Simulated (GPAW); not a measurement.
## Cost against accuracy in the optics of LiF (Griceite)

Settings are changed, step by step, from a base run on LiF (Griceite).

Calculated with GPAW 26.7.0; DFT, PBE, plane-wave PAW (GPAW data sets), scalar-relativistic, RPA, optical limit.

### 1. The structure

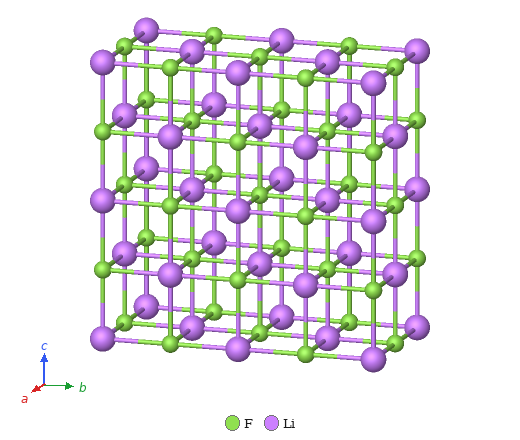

Start, viewed slightly off an axis; fluorine green, lithium purple. 1×2×2 cells are drawn. This picture shows the conventional cell, with its axes. Some periodic images of atoms are drawn too.

Coordinates:

```xyz
2
Lattice="0.0000 2.0140 2.0140 2.0140 0.0000 2.0140 2.0140 2.0140 0.0000" Properties=species:S:1:pos:R:3 pbc="T T T"
F     2.0140    2.0140    2.0140
Li    0.0000    0.0000    0.0000
```

### 2. Bands for the response

The response needs many more empty bands than the density does.

This step: DFT, PBE, plane-wave PAW (GPAW data sets), scalar-relativistic, bands at fixed density (GPAW 26.7.0).

Contents of nscf.py:

```python
from ase.dft.bandgap import bandgap
from gpaw import GPAW, FermiDirac

calc = GPAW('gs.gpw').fixed_density(kpts={'size': (17, 17, 17), 'gamma': True}, nbands=23, convergence={'bands': 17},
                                    occupations=FermiDirac(0.001), txt='nscf.txt')
print('gap (eV)', bandgap(calc, output=None)[0])
print('direct gap (eV)', bandgap(calc, direct=True, output=None)[0])
print('top band over the Fermi level (eV)', min(calc.get_eigenvalues(kpt=k)[16] for k in range(len(calc.get_ibz_k_points()))) - calc.get_fermi_level())
calc.write('full.gpw', mode='all')
```

Started as:

```
$ OMP_NUM_THREADS=1 python nscf.py
```

Numbers of over 12 decimals in the logs are rounded to 6 here.

What it wrote:

```text
Diagonalizing LCAO Hamiltonian
Converting LCAO to pw mode
convergence criteria:
- Maximum integral of absolute [eigenst]ate change: 4e-08 eV^2 / valence electron
maximum number of iterations: 150

SCF iterations
|iter     |      energy | eigst |  dens |
|iter:   1||             | +3.20 |       |
|iter:   2||             | +1.48 |       |
|iter:   3||             | -1.00 |       |
|iter:   4||             | -2.71 |       |
|iter:   5||             | -4.67 |       |
|iter:   6||             | -6.07 |       |
|iter:   7||             | -7.41c|       |
SCF steps: 7
  __  _  _
 | _ |_)|_||  |
 |__||  | ||/\| - 26.7.0

Versions:
  Python: 3.12.14
  ASE:    3.29.0
  Numpy:  2.5.5
  Scipy:  1.18.1
  Libxc:  7.0.0

Input parameters:
  mode=PW(ecut=550.0),
  convergence={'bands': 17},
  gpts=array([16, 16, 16]),
  kpts=MonkhorstPack(size=(17, 17, 17), gamma=True),
  maxiter=150,
  nbands=23,
  occupations=Occupations(name='fermi-dirac', width=0.001, fixmagmom=False),
  parallel={},
  xc=XC(name='PBE')

--- standard output ---
gap (eV) 9.065491
direct gap (eV) 9.069434
top band over the Fermi level (eV) 39.666154
```

It took 36 s on 1 thread of Arm Neoverse N1, shared host; peak memory 0.17 GiB.

This step gave:

```
gap on the k-mesh      : 9.065 eV
direct gap on the mesh : 9.069 eV
```

### 3. Dielectric function, RPA

Local fields let the induced charge screen the field inside the cell, which as a rule lowers ε, most along directions where the density is uneven.

This step: DFT, PBE, plane-wave PAW (GPAW data sets), scalar-relativistic, RPA, optical limit (GPAW 26.7.0).

Contents of df.py:

```python
from gpaw.response.df import DielectricFunction

df = DielectricFunction('full.gpw', frequencies={'type': 'nonlinear', 'domega0': 0.03, 'omega2': 8},
                        ecut=70,
                        eta=0.12,
                        nbands=17,
                        txt='df.txt')
for direction in ['x']:
    df.get_dielectric_function(xc='RPA', direction=direction, filename=f'df_{direction}.csv')
```

Started as:

```
$ OMP_NUM_THREADS=1 python df.py
```

What it wrote:

```text
Using integrator: PointIntegrator
NonLinearFrequencyDescriptor(from 0.000 to 72.254 eV, 509 points)
Nonperiodic BCs:  [False False False]
Using integrator: PointIntegrator
NonLinearFrequencyDescriptor(from 0.000 to 72.254 eV, 509 points)
Nonperiodic BCs:  [False False False]

Calculating chi0 body with:
    Ground state adapter containing:
    Number of spins: 1
    Number of kpoints: 4913
    Number of irreducible kpoints: 165
    Number of completely occupied states: 4
    Number of partially occupied states: 4

    Linear response parametrization:
    q_c: [0.0, 0.0, 0.0]
[...]
Calculating chi0 optical extensions with:
    Ground state adapter containing:
    Number of spins: 1
    Number of kpoints: 4913
    Number of irreducible kpoints: 165
    Number of completely occupied states: 4
    Number of partially occupied states: 4

    Linear response parametrization:
    Number of frequency points: 509
    Planewave cutoff: 70.0
    Number of bands: 17
    Number of planewaves: 15
    Broadening (eta): 0.12
Integrating chi0 head and wings.

Symmetries of q_c:
    Direct symmetries (Uq -> q): 48
    Indirect symmetries (TUq -> q): 0
In total 48 allowed symmetries.

165 groups of equivalent kpoints. 96.641563% reduction.

Integral kind: spectral function wings
```

The job ended after 7.2 s (1 thread; peak memory 0.18 GiB).

Read-outs, printed or worked out from the files:

```
electronic dielectric constant ε∞, mean over x, y and z (by symmetry where fewer were run) : 1.930
main peak of Im epsilon, first axis                                                        : 11.11 eV
```

Values under the direct gap are tails of Lorentzian lines. The Im ε, E ∥ x by photon energy; read off at these points:

| photon energy (eV) | Im ε, E ∥ x |
| --- | --- |
| 0.00 | 0 |
| 0.50 | 5.1e-4 |
| 1.00 | 0.00102 |
| 1.50 | 0.00156 |
| 2.00 | 0.00213 |
| 2.50 | 0.00274 |
| 3.00 | 0.00342 |
| 3.50 | 0.00418 |
| 4.00 | 0.00505 |
| 4.50 | 0.00607 |
| 5.00 | 0.00729 |
| 5.50 | 0.00880 |
| 6.00 | 0.0107 |
| 6.50 | 0.0133 |
| 7.00 | 0.0168 |
| 7.50 | 0.0220 |
| 8.00 | 0.0309 |
| 8.50 | 0.0496 |
| 9.00 | 0.143 |
| 9.50 | 0.544 |
| 10.00 | 0.783 |
| 10.50 | 1.19 |
| 11.00 | 2.26 |
| 11.10 | 2.50 |
| 11.50 | 2.38 |
| 12.00 | 2.03 |
| 12.50 | 1.75 |
| 13.00 | 1.30 |
| 13.50 | 1.17 |

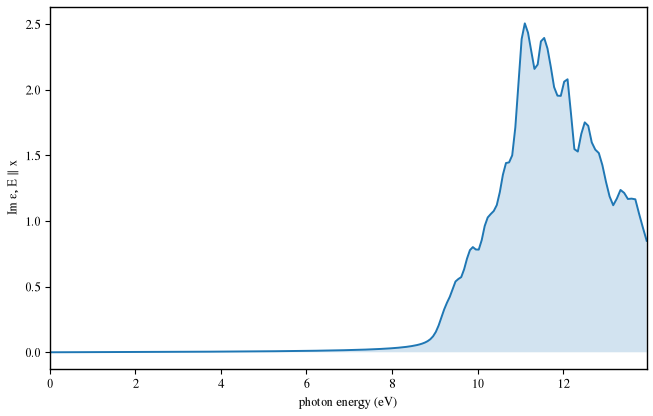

Im ε, E ∥ x against photon energy.

The Im ε, E ∥ x has its highest peak at 11.1 eV. 

### 4. Scissors of 2 eV

A scissors shift moves all empty bands up rigidly, as a cheap stand-in for the quasiparticle correction.

Changes to df.py since step 3:

```diff
@@ -6,2 +6,3 @@
                         nbands=17,
+                        eshift=2,
                         txt='df.txt')
```

Started as:

```
$ OMP_NUM_THREADS=1 python df.py
```

What it wrote:

```text
Using integrator: PointIntegrator
NonLinearFrequencyDescriptor(from 0.000 to 72.254 eV, 509 points)
Nonperiodic BCs:  [False False False]
Using integrator: PointIntegrator
NonLinearFrequencyDescriptor(from 0.000 to 72.254 eV, 509 points)
Nonperiodic BCs:  [False False False]

Calculating chi0 body with:
    Ground state adapter containing:
    Number of spins: 1
    Number of kpoints: 4913
    Number of irreducible kpoints: 165
    Number of completely occupied states: 4
    Number of partially occupied states: 4

    Linear response parametrization:
    q_c: [0.0, 0.0, 0.0]
[...]
Calculating chi0 optical extensions with:
    Ground state adapter containing:
    Number of spins: 1
    Number of kpoints: 4913
    Number of irreducible kpoints: 165
    Number of completely occupied states: 4
    Number of partially occupied states: 4

    Linear response parametrization:
    Number of frequency points: 509
    Planewave cutoff: 70.0
    Number of bands: 17
    Number of planewaves: 15
    Broadening (eta): 0.12
Integrating chi0 head and wings.

Symmetries of q_c:
    Direct symmetries (Uq -> q): 48
    Indirect symmetries (TUq -> q): 0
In total 48 allowed symmetries.

165 groups of equivalent kpoints. 96.641563% reduction.

Integral kind: spectral function wings
```

Elapsed: 7.1 s, on 1 thread; peak memory 0.18 GiB.

This step gave:

| Quantity | Value |
| --- | --- |
| electronic dielectric constant ε∞, mean over x, y and z (by symmetry where fewer were run) | 1.829 |
| main peak of Im epsilon, first axis | 13.12 eV |

The Im ε has structure finer than the step of the table below, so its rows give means over 1 eV, whole bins alone (the curve runs from 0 to 14.0 eV). Peaks (eV: height): base run 11.1: 2.51; scissors of 2 eV 13.1: 2.48.

The runs together. Table of Im ε by photon energy; means over each step:

| photon energy (eV) | base run | scissors of 2 eV |
| --- | --- | --- |
| 1 | 0.00103 | 6.7e-4 |
| 2 | 0.00214 | 0.00137 |
| 3 | 0.00343 | 0.00216 |
| 4 | 0.00507 | 0.00309 |
| 5 | 0.00734 | 0.00424 |
| 6 | 0.0108 | 0.00576 |
| 7 | 0.0171 | 0.00794 |
| 8 | 0.0324 | 0.0113 |
| 9 | 0.212 | 0.0175 |
| 10 | 0.843 | 0.0329 |
| 11 | 1.95 | 0.213 |
| 12 | 1.96 | 0.843 |
| 13 | 1.38 | 1.95 |

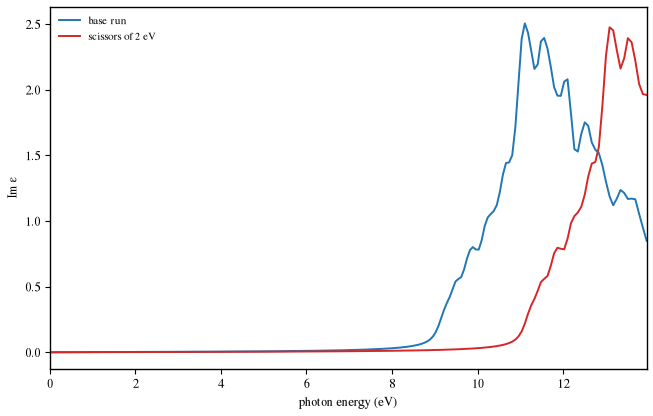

Im ε against photon energy.

ε∞ goes from 1.93 to 1.83, at about the same cost with the bands' step included (this step alone took 7.1 s, against 7.2 s).

### 5. Scissors of 3 eV

Changes to df.py since step 4:

```diff
@@ -6,3 +6,3 @@
                         nbands=17,
-                        eshift=2,
+                        eshift=3,
                         txt='df.txt')
```

Started as:

```
$ OMP_NUM_THREADS=1 python df.py
```

What it wrote:

```text
Using integrator: PointIntegrator
NonLinearFrequencyDescriptor(from 0.000 to 72.254 eV, 509 points)
Nonperiodic BCs:  [False False False]
Using integrator: PointIntegrator
NonLinearFrequencyDescriptor(from 0.000 to 72.254 eV, 509 points)
Nonperiodic BCs:  [False False False]

Calculating chi0 body with:
    Ground state adapter containing:
    Number of spins: 1
    Number of kpoints: 4913
    Number of irreducible kpoints: 165
    Number of completely occupied states: 4
    Number of partially occupied states: 4

    Linear response parametrization:
    q_c: [0.0, 0.0, 0.0]
[...]
Calculating chi0 optical extensions with:
    Ground state adapter containing:
    Number of spins: 1
    Number of kpoints: 4913
    Number of irreducible kpoints: 165
    Number of completely occupied states: 4
    Number of partially occupied states: 4

    Linear response parametrization:
    Number of frequency points: 509
    Planewave cutoff: 70.0
    Number of bands: 17
    Number of planewaves: 15
    Broadening (eta): 0.12
Integrating chi0 head and wings.

Symmetries of q_c:
    Direct symmetries (Uq -> q): 48
    Indirect symmetries (TUq -> q): 0
In total 48 allowed symmetries.

165 groups of equivalent kpoints. 96.641563% reduction.

Integral kind: spectral function wings
```

Elapsed: 7 s, on 1 thread; peak memory 0.18 GiB.

Numbers from this step:

| Property | Result |
| --- | --- |
| electronic dielectric constant ε∞, mean over x, y and z (by symmetry where fewer were run) | 1.787 |

The runs together. Im ε against photon energy; read off at these points:

| photon energy (eV) | base run | scissors of 3 eV |
| --- | --- | --- |
| 0.00 | 0 | 0 |
| 0.50 | 5.1e-4 | 2.7e-4 |
| 1.00 | 0.00102 | 5.5e-4 |
| 1.50 | 0.00156 | 8.4e-4 |
| 2.00 | 0.00213 | 0.00113 |
| 2.50 | 0.00274 | 0.00144 |
| 3.00 | 0.00342 | 0.00176 |
| 3.50 | 0.00418 | 0.00211 |
| 4.00 | 0.00505 | 0.00249 |
| 4.50 | 0.00607 | 0.00291 |
| 5.00 | 0.00729 | 0.00337 |
| 5.50 | 0.00880 | 0.00389 |
| 6.00 | 0.0107 | 0.00448 |
| 6.50 | 0.0133 | 0.00516 |
| 7.00 | 0.0168 | 0.00596 |
| 7.50 | 0.0220 | 0.00692 |
| 8.00 | 0.0309 | 0.00809 |
| 8.50 | 0.0496 | 0.00955 |
| 9.00 | 0.143 | 0.0114 |
| 9.50 | 0.544 | 0.0139 |
| 10.00 | 0.783 | 0.0174 |
| 10.50 | 1.19 | 0.0226 |
| 11.00 | 2.26 | 0.0315 |
| 11.10 | 2.50 | 0.0340 |
| 11.50 | 2.38 | 0.0502 |
| 12.00 | 2.03 | 0.144 |
| 12.50 | 1.75 | 0.548 |
| 13.00 | 1.30 | 0.781 |
| 13.50 | 1.17 | 1.20 |

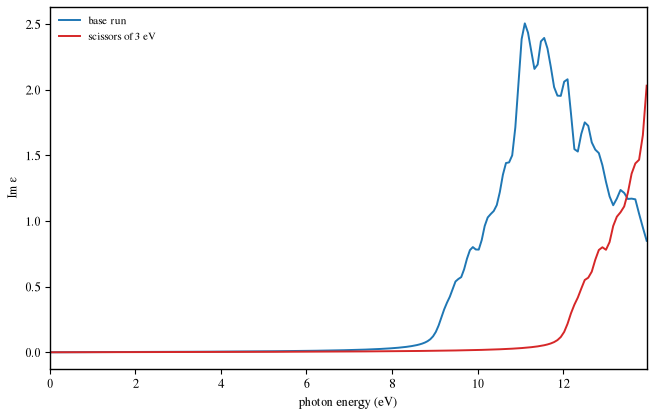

Im ε, plotted against photon energy.

ε∞ goes from 1.93 to 1.79, at about the same cost with the bands' step included (this step alone took 7 s, against 7.2 s).

### 6. ALDA kernel

ALDA on top of RPA lets exchange and correlation respond too.

This step: DFT, PBE, plane-wave PAW (GPAW data sets), scalar-relativistic, linear-response TDDFT with the ALDA kernel, optical limit (GPAW 26.7.0).

Contents of df.py:

```python
from gpaw.response.df import DielectricFunction

df = DielectricFunction('full.gpw', frequencies={'type': 'nonlinear', 'domega0': 0.03, 'omega2': 8},
                        ecut=70,
                        eta=0.12,
                        nbands=17,
                        txt='df.txt')
for direction in ['x']:
    df.get_dielectric_function(xc='ALDA', direction=direction, filename=f'df_{direction}.csv')
```

Started as:

```
$ OMP_NUM_THREADS=1 python df.py
```

What it wrote:

```text
Using integrator: PointIntegrator
NonLinearFrequencyDescriptor(from 0.000 to 72.254 eV, 509 points)
Nonperiodic BCs:  [False False False]
Using integrator: PointIntegrator
NonLinearFrequencyDescriptor(from 0.000 to 72.254 eV, 509 points)
Nonperiodic BCs:  [False False False]

Calculating chi0 body with:
    Ground state adapter containing:
    Number of spins: 1
    Number of kpoints: 4913
    Number of irreducible kpoints: 165
    Number of completely occupied states: 4
    Number of partially occupied states: 4

    Linear response parametrization:
    q_c: [0.0, 0.0, 0.0]
[...]
Calculating chi0 optical extensions with:
    Ground state adapter containing:
    Number of spins: 1
    Number of kpoints: 4913
    Number of irreducible kpoints: 165
    Number of completely occupied states: 4
    Number of partially occupied states: 4

    Linear response parametrization:
    Number of frequency points: 509
    Planewave cutoff: 70.0
    Number of bands: 17
    Number of planewaves: 15
    Broadening (eta): 0.12
Integrating chi0 head and wings.

Symmetries of q_c:
    Direct symmetries (Uq -> q): 48
    Indirect symmetries (TUq -> q): 0
In total 48 allowed symmetries.

165 groups of equivalent kpoints. 96.641563% reduction.

Integral kind: spectral function wings
```

The job ended after 7.7 s (1 thread; peak memory 0.23 GiB).

Read-outs, printed or worked out from the files:

```
electronic dielectric constant ε∞, mean over x, y and z (by symmetry where fewer were run) : 1.965
main peak of Im epsilon, first axis                                                        : 11.11 eV
```

The Im ε has structure finer than the step of the table below, so its rows give means over 1 eV, whole bins alone (the curve runs from 0 to 14.0 eV). Peaks (eV: height): base run 11.1: 2.51; ALDA kernel 11.1: 2.52.

The runs together. Im ε against photon energy; means over each step:

| photon energy (eV) | base run | ALDA kernel |
| --- | --- | --- |
| 1 | 0.00103 | 0.00106 |
| 2 | 0.00214 | 0.00220 |
| 3 | 0.00343 | 0.00354 |
| 4 | 0.00507 | 0.00522 |
| 5 | 0.00734 | 0.00754 |
| 6 | 0.0108 | 0.0111 |
| 7 | 0.0171 | 0.0174 |
| 8 | 0.0324 | 0.0329 |
| 9 | 0.212 | 0.212 |
| 10 | 0.843 | 0.840 |
| 11 | 1.95 | 1.96 |
| 12 | 1.96 | 1.98 |
| 13 | 1.38 | 1.41 |

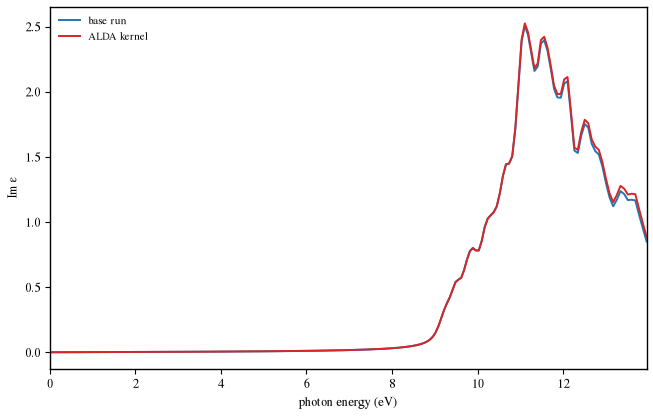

Im ε against photon energy.

ε∞ goes from 1.93 to 1.97 and the main peak stays at 11.1 eV, at about the same cost with the bands' step included (this step alone took 7.7 s, against 7.2 s).

### 7. ALDA kernel with scissors of 0.5 eV

The adiabatic LDA kernel adds short-range exchange and correlation to the response; in crystals it binds no excitons.

Changes to df.py since step 6:

```diff
@@ -6,2 +6,3 @@
                         nbands=17,
+                        eshift=0.5,
                         txt='df.txt')
```

Started as:

```
$ OMP_NUM_THREADS=1 python df.py
```

What it wrote:

```text
Using integrator: PointIntegrator
NonLinearFrequencyDescriptor(from 0.000 to 72.254 eV, 509 points)
Nonperiodic BCs:  [False False False]
Using integrator: PointIntegrator
NonLinearFrequencyDescriptor(from 0.000 to 72.254 eV, 509 points)
Nonperiodic BCs:  [False False False]

Calculating chi0 body with:
    Ground state adapter containing:
    Number of spins: 1
    Number of kpoints: 4913
    Number of irreducible kpoints: 165
    Number of completely occupied states: 4
    Number of partially occupied states: 4

    Linear response parametrization:
    q_c: [0.0, 0.0, 0.0]
[...]
Calculating chi0 optical extensions with:
    Ground state adapter containing:
    Number of spins: 1
    Number of kpoints: 4913
    Number of irreducible kpoints: 165
    Number of completely occupied states: 4
    Number of partially occupied states: 4

    Linear response parametrization:
    Number of frequency points: 509
    Planewave cutoff: 70.0
    Number of bands: 17
    Number of planewaves: 15
    Broadening (eta): 0.12
Integrating chi0 head and wings.

Symmetries of q_c:
    Direct symmetries (Uq -> q): 48
    Indirect symmetries (TUq -> q): 0
In total 48 allowed symmetries.

165 groups of equivalent kpoints. 96.641563% reduction.

Integral kind: spectral function wings
```

Run time: 7.5 s. Hardware: 1 thread; peak memory 0.23 GiB.

This step gave:

```
electronic dielectric constant ε∞, mean over x, y and z (by symmetry where fewer were run) : 1.936
main peak of Im epsilon, first axis                                                        : 11.61 eV
```

(Continued in part 2 of 2.)

[Machine, clock and banner lines and Python warnings are left out of the logs.]

[Logs are printed without paths, hosts, clocks, repeated set-up lines and the standing remarks that a program may print on its own settings, such as how far it seeks lower states.]

[Hosts, paths, dates, database ids (printed as entryN), source tags and the programs' standing remarks are cut or masked in the printed files.]
